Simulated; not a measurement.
# Magnetic order in a calculation of CrNiAs

CrNiAs (space group P6̄2m, No. 189). Collinear spins, PBE. Red arrows stand for moments up, blue ones for moments down; the arrows' direction in space is only a way to draw them. Other atoms are drawn small. Thin lines mark a cell that repeats in the calculation.

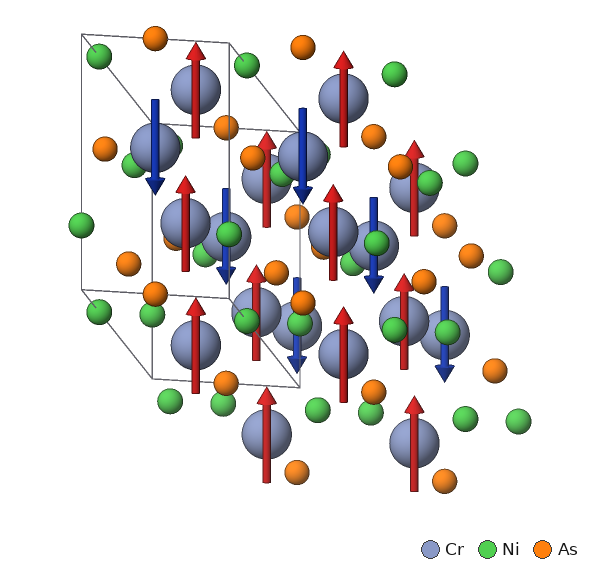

The Cr atoms carry 2.55 μB each, as the program attributes them to the atoms. The moments don't cancel: 2.68 μB remain in this cell. One run doesn't tell whether another order has a lower energy.

Measured cost: 3.2 min on 4 threads of Arm Neoverse V1, shared host (SCF, PBE, spin-polarised, CrNiAs, 9 atoms, k-mesh 8×8×8, cutoff 420 eV).
